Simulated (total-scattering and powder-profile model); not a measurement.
# Reading crystallite size from peak widths: V₂CuS₄

V₂CuS₄ (space group Fd3̄m, No. 227); a = 9.872 Å (computed by DFT). The lines were simulated for Cu Kα₁ and Kα₂ radiation with everything equal but the crystallites: large ones, ones of 100 nm and 50 nm, and ones with a microstrain of 0.4 %. The left panel shows the shape that the simulation gives one line, without its neighbours; the right one shows the widths of all lines. All widths are those of the Kα₁ line alone; the Kα₂ line beside it widens the peak that is measured.

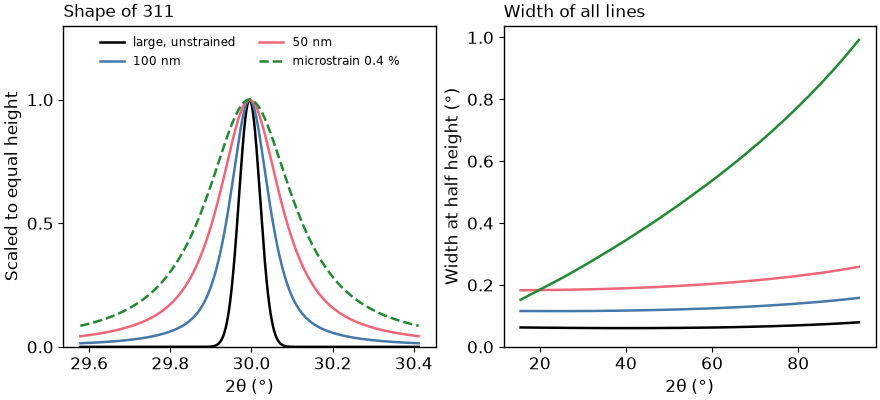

(311) at 30.0° is 0.061° wide for large, unstrained crystallites, which is the instrument's share, and 0.186° for crystallites of 50 nm. Scherrer's formula D = 0.9λ/(β cos θ), with the difference of 0.124° as β, gives 66 nm against the 50 nm put in; the two widths don't simply add, since the instrument's part is Gaussian and that of the size Lorentzian. Microstrain, a spread of the lattice constants, broadens lines by 4ε tan θ and so acts most at high angles (0.152° to 0.992° wide over this range at 0.4 %), while the size broadens them by 1/cos θ, nearly evenly at low angles. That difference tells the two apart.
